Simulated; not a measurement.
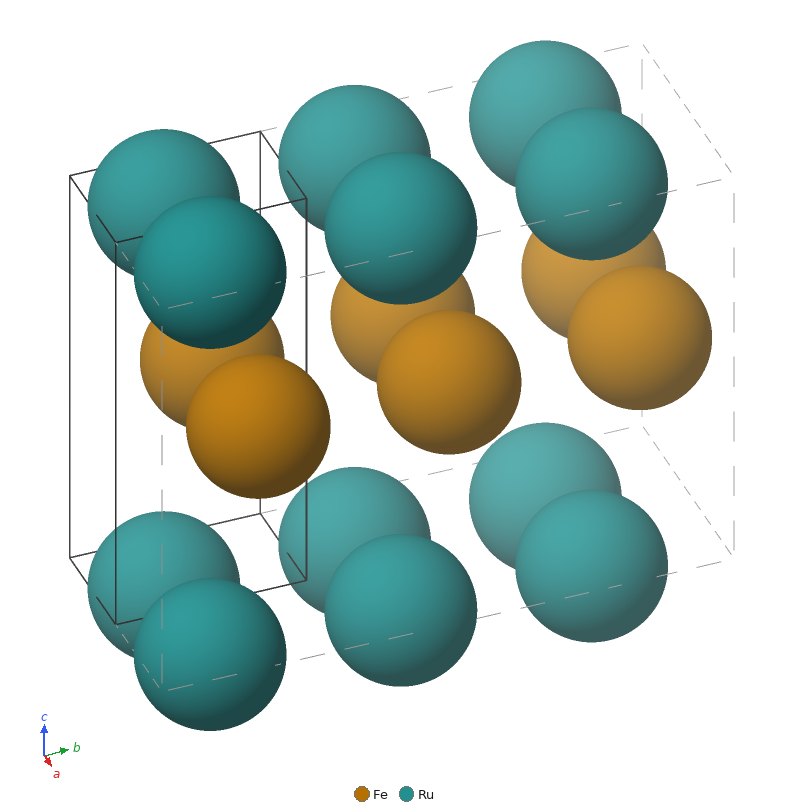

This spheres-only model is shown slightly off an axis. A block of 2×3×1 cells is shown, with one conventional unit cell in solid outline. Cell: a = 2.590 Å, b = 2.590 Å, c = 4.093 Å, α = 90.00°, β = 90.00°, γ = 120.00°.

In words:

It has the composition FeRu. The lattice is primitive hexagonal and the space group P-6m2 (No. 187). Atoms per cell: 2 (1 Fe, 1 Ru). About every Fe there are six Fe and six Ru in an anticuboctahedral arrangement (about 2.6 Å to Fe, 2.5 Å to Ru). Ru is coordinated by six Fe and six Ru in an anticuboctahedral arrangement (about 2.5 Å to Fe, 2.6 Å to Ru).

The starting point was a structure listed in the Materials Project, with elements exchanged, so it need not be a known form of the compound. Earlier steps of the study may have refined or changed the cell and positions. It was set up as input for a calculation with the program.

The PBE cell relaxation behind this (6 atoms in its input) was stopped at its time limit after 2.1 min of wall time on one thread of Intel Xeon Platinum 8259CL (Skylake/Cascade Lake), with a peak memory of 0.72 GiB. The host was shared, and the program was a development build.
